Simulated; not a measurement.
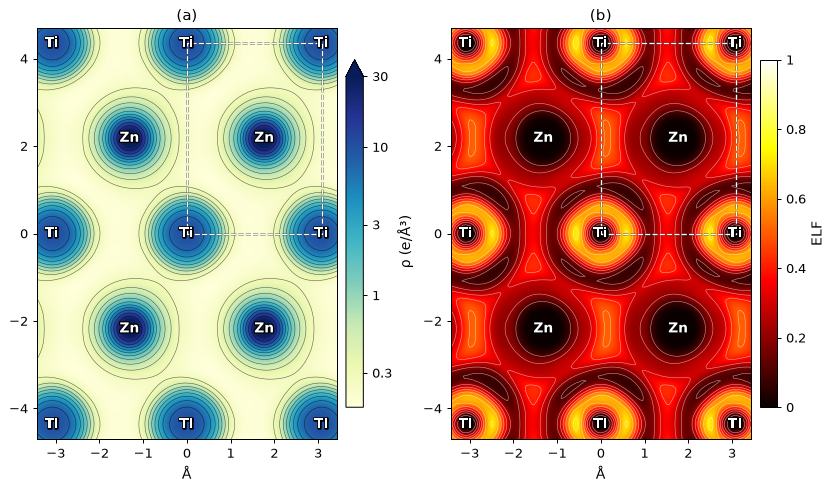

Figure 1: TiZn. (a) valence electron density; (b) electron localisation function on the (11̄0) plane of the conventional cell.

Space group P4mm; a structure from a database of computed crystals, not necessarily the ambient phase; changed on purpose from its base cell (mode 5 frozen in at -0.134 Å, equal normal strain along x, y and z -0.0125); not relaxed (largest force 1.5 eV/Å); computed pressure about 8 GPa in this cell; computed without spin polarisation.

Theory: DFT r2SCAN, scalar-relativistic, plane waves, PAW.

Core electrons are frozen (PAW), and the valence fields are smoothed inside the atomic spheres.

```yaml
crystal:
  lattice:
    - [0.00000, 0.00000, 3.08241]
    - [3.08241, 0.00000, 0.00000]
    - [0.00000, 3.08241, 0.00000]
  atoms:
    - { symbol: Ti, position: [0.50000, 0.50000, 0.45707] }
    - { symbol: Zn, position: [0.00000, 0.00000, 0.03143] }
```

Interpret the plot.

Answer. The plane passes through Ti and Zn nuclei.
Ti–Zn (2.54 Å): the density is about 0.27 e/Å³ at the midpoint; the ELF is about 0.20 at the midpoint (no shared electron pair shows on this line).
Ti–Zn (2.81 Å): the density is about 0.19 e/Å³ at the midpoint; the ELF is about 0.25 at the midpoint; no shared electron pair shows on this line.
Between the atoms the lowest density in this plane is 0.18 e/Å³.
The features right at Ti lie inside the PAW spheres, where the map follows smoothed inner orbitals and isn't to be read closely.

Does the calculation give a band gap?

Answer. It is gapless in this calculation (a metal or semimetal).

Time and hardware: the r2SCAN single point behind this (2 atoms in its input) took 38 s on one thread of AMD EPYC 7R43 (Zen 3). Command: `dft run input.yaml --threads 1 --pin off --max-ram 2048MiB --backend cpu --events-out ev --progress --plain --runs-dir out`. The host was shared, and the program was a development build.
